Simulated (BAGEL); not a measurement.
# C3H3N (SMILES C=CC#N): HF/6-311+G(d,p) (density fitting with cc-pvqz-jkfit)

What is the vertical ionisation energy of C3H3N at HF/6-311+G** (density fitting with cc-pvqz-jkfit)? 

Program for the calculation: BAGEL 1.2.2.

1 further run of the same task is left out (set aside as unsound or not needed). Runs told in other sessions of the task aren't counted.

**Experimental background.**

From NIST CCCBDB, for the gas: dipole moment 3.87 D.

The runs below are set against these values where they give the same quantity.

## (1) The system as given

C3H3N has 7 atoms, charge 0, and is taken as a singlet. SMILES: `C=CC#N`. The coordinates come from a PBE0-D4/def2-TZVP relaxation.

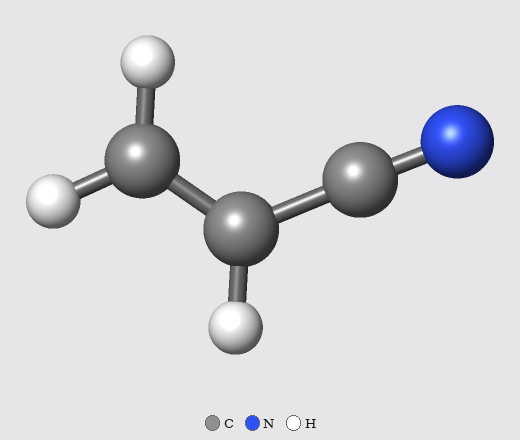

The structure, seen from a chosen angle (carbon grey, nitrogen blue, hydrogen white).

## (2) A single-point energy at HF/6-311+G(d,p) (density fitting with cc-pvqz-jkfit)

hf.json reads:

```json
{ "bagel" : [

{
  "title" : "molecule",
  "basis" : "6-311+gss.json",
  "df_basis" : "cc-pvqz-jkfit",
  "angstrom" : "true",
  "geometry" : [
    { "atom" : "C", "xyz" : [   -0.540840,    0.829550,   -0.350560 ] },
    { "atom" : "C", "xyz" : [    0.371580,    0.105220,    0.289410 ] },
    { "atom" : "C", "xyz" : [    0.413320,   -1.315880,    0.218830 ] },
    { "atom" : "N", "xyz" : [    0.465120,   -2.465750,    0.175380 ] },
    { "atom" : "H", "xyz" : [   -1.304630,    0.366690,   -0.963300 ] },
    { "atom" : "H", "xyz" : [   -0.540500,    1.909410,   -0.272510 ] },
    { "atom" : "H", "xyz" : [    1.135950,    0.570750,    0.902750 ] }
  ]
},
{
  "title" : "hf"
},
{
  "title" : "print",
  "file" : "orbitals.molden",
  "orbitals" : "true"
}

]}
```

The basis set 6-311+G** is read from a file made from the Basis Set Exchange's data (not shown).

Command:

```console
$ BAGEL_NUM_THREADS=1 BAGEL hf.json > hf.out
```

Log:

```text
* using 1 threads per process

  ===============================================================
  ===============================================================

  *** Geometry ***

  { "atom" : "C", "xyz" : [     -1.022039,      1.567622,     -0.662462 ] },
  { "atom" : "C", "xyz" : [      0.702184,      0.198837,      0.546906 ] },
  { "atom" : "C", "xyz" : [      0.781062,     -2.486653,      0.413529 ] },
  { "atom" : "N", "xyz" : [      0.878949,     -4.659592,      0.331420 ] },
  { "atom" : "H", "xyz" : [     -2.465393,      0.692944,     -1.820373 ] },
  { "atom" : "H", "xyz" : [     -1.021397,      3.608262,     -0.514969 ] },
  { "atom" : "H", "xyz" : [      2.146634,      1.078561,      1.705950 ] },

  Number of auxiliary basis functions:      577

  Since a DF basis is specified, we compute 2- and 3-index integrals:
    o Being stored without compression. Storage requirement is 0.052 GB

  Number of basis functions:      106
  Number of electrons      :       28

    * METHOD: MOLECULE                             0.38

  *** RHF ***

  === Nuclear Repulsion ===
    90.5293706543

      * DIIS with orbital gradients will be used.

  === RHF iteration (6-311+gss.json) ===
      0       -169.57034685          0.02341572           0.08
      1       -169.74257755          0.01455121           0.08
      2       -169.80414014          0.00384875           0.08
      3       -169.80905296          0.00122782           0.08
      4       -169.80969365          0.00018113           0.08
      5       -169.80971111          0.00007530           0.07
      6       -169.80971402          0.00002796           0.08
      7       -169.80971452          0.00000548           0.08
      8       -169.80971453          0.00000281           0.08
      9       -169.80971453          0.00000132           0.08
     10       -169.80971453          0.00000051           0.08
     11       -169.80971453          0.00000014           0.08
     12       -169.80971453          0.00000008           0.08
     13       -169.80971453          0.00000003           0.08
     14       -169.80971453          0.00000001           0.08
    * SCF iteration converged.

    * Permanent dipole moment:
           (    0.232823,    -1.708248,     0.053671) a.u.

    * METHOD: HF                                   1.34

    * METHOD: PRINT                                0.03

  ===============================================================
```

It took 1.9 s on 1 thread of Arm Neoverse V1, shared host.

## (3) The doublet cation at the same level

hf.json reads:

```json
{ "bagel": [

{
  "title": "molecule",
  "basis": "6-311+gss.json",
  "df_basis": "cc-pvqz-jkfit",
  "angstrom": true,
  "geometry": [
    { "atom": "C", "xyz": [   -0.540840,    0.829550,   -0.350560 ] },
    { "atom": "C", "xyz": [    0.371580,    0.105220,    0.289410 ] },
    { "atom": "C", "xyz": [    0.413320,   -1.315880,    0.218830 ] },
    { "atom": "N", "xyz": [    0.465120,   -2.465750,    0.175380 ] },
    { "atom": "H", "xyz": [   -1.304630,    0.366690,   -0.963300 ] },
    { "atom": "H", "xyz": [   -0.540500,    1.909410,   -0.272510 ] },
    { "atom": "H", "xyz": [    1.135950,    0.570750,    0.902750 ] }
  ]
},
{
  "title": "uhf",
  "charge": 1,
  "nopen": 1
},
{
  "title": "print",
  "file": "orbitals.molden",
  "orbitals": true
}

]}
```

The basis set 6-311+G** is read from a file made from the Basis Set Exchange's data (not shown).

Command:

```console
$ BAGEL_NUM_THREADS=1 BAGEL hf.json > hf.out
```

Log:

```text
* using 1 threads per process

  ===============================================================
  ===============================================================

  *** Geometry ***

  { "atom" : "C", "xyz" : [     -1.022039,      1.567622,     -0.662462 ] },
  { "atom" : "C", "xyz" : [      0.702184,      0.198837,      0.546906 ] },
  { "atom" : "C", "xyz" : [      0.781062,     -2.486653,      0.413529 ] },
  { "atom" : "N", "xyz" : [      0.878949,     -4.659592,      0.331420 ] },
  { "atom" : "H", "xyz" : [     -2.465393,      0.692944,     -1.820373 ] },
  { "atom" : "H", "xyz" : [     -1.021397,      3.608262,     -0.514969 ] },
  { "atom" : "H", "xyz" : [      2.146634,      1.078561,      1.705950 ] },

  Number of auxiliary basis functions:      577

  Since a DF basis is specified, we compute 2- and 3-index integrals:
    o Being stored without compression. Storage requirement is 0.052 GB

  Number of basis functions:      106
  Number of electrons      :       28

    * METHOD: MOLECULE                             0.38

  *** Open-shell HF ***

  === Nuclear Repulsion ===
    90.5293706543

      * DIIS with orbital gradients will be used.

  === UHF iteration (6-311+gss.json) ===
      0       -169.26452585          0.04009957           0.15
      1       -169.37363785          0.03091971           0.16
      2       -169.38686904          0.02991348           0.15
      3       -169.45371556          0.00169697           0.15
      4       -169.45564932          0.00070751           0.15
      5       -169.45645930          0.00032885           0.15
      6       -169.45711264          0.00030210           0.15
      7       -169.45751199          0.00027435           0.16
      8       -169.45808376          0.00023365           0.16
      9       -169.45876835          0.00010904           0.15
     10       -169.45896509          0.00004447           0.15
     11       -169.45897364          0.00002399           0.15
     12       -169.45902237          0.00001228           0.15
     13       -169.45902977          0.00001202           0.15
     14       -169.45903440          0.00001208           0.16
     15       -169.45903090          0.00001206           0.15
     16       -169.45903449          0.00001194           0.15
     17       -169.45904057          0.00001184           0.15
     18       -169.45904495          0.00001213           0.15
     19       -169.45904435          0.00001220           0.16
     20       -169.45904199          0.00001102           0.16
     21       -169.45904999          0.00000992           0.15
     22       -169.45903852          0.00001046           0.15
     23       -169.45909526          0.00000791           0.16
     24       -169.45909431          0.00000496           0.16
     25       -169.45909674          0.00000490           0.15
     26       -169.45909661          0.00000337           0.15
     27       -169.45909670          0.00000120           0.15
     28       -169.45909678          0.00000084           0.16
     29       -169.45909672          0.00000068           0.16
     30       -169.45909675          0.00000055           0.15
     31       -169.45909676          0.00000036           0.15
     32       -169.45909678          0.00000014           0.16
     33       -169.45909679          0.00000008           0.15
     34       -169.45909679          0.00000006           0.15
     35       -169.45909679          0.00000003           0.16
     36       -169.45909679          0.00000003           0.16
     37       -169.45909679          0.00000002           0.16
     38       -169.45909679          0.00000001           0.15
     39       -169.45909679          0.00000001           0.16
     40       -169.45909679          0.00000001           0.15
    * SCF iteration converged.

    * S^2 (UHF) is 0.9392

    * Permanent dipole moment:
           (    0.430784,    -2.262537,     0.163951) a.u.

    * METHOD: UHF                                  6.51

    * METHOD: PRINT                                0.03

  ===============================================================
```

Run time: 7.2 s. Hardware: 1 thread of Arm Neoverse V1, shared host.

## (4) Results

Level: HF/6-311+G** (density fitting with cc-pvqz-jkfit).

| quantity | value |
| --- | --- |
| singlet C3H3N: total energy | -169.80971 Eh |
| singlet C3H3N: dipole moment | 4.38 D |
| singlet C3H3N: HOMO energy | -10.89 eV |
| singlet C3H3N: LUMO energy | 1.53 eV |
| singlet C3H3N: HOMO–LUMO gap | 12.42 eV |
| doublet cation: total energy | -169.45910 Eh |
| doublet cation: ⟨S²⟩ | 0.939 |
| vertical ionisation energy (to the doublet cation) | 9.541 eV |

The vertical ionisation energy comes to 9.54 eV (220 kcal/mol). −ε(HOMO) before ionisation, 10.89 eV, is 1.35 eV above this ionisation energy. At HF/6-311+G**: Experiment gives 3.87 D for the dipole moment (NIST CCCBDB), so the computed value is 0.51 D (13 %) too high. ⟨S²⟩ (doublet cation) is 0.94 where a pure doublet has 0.75: the reference is spin-contaminated.
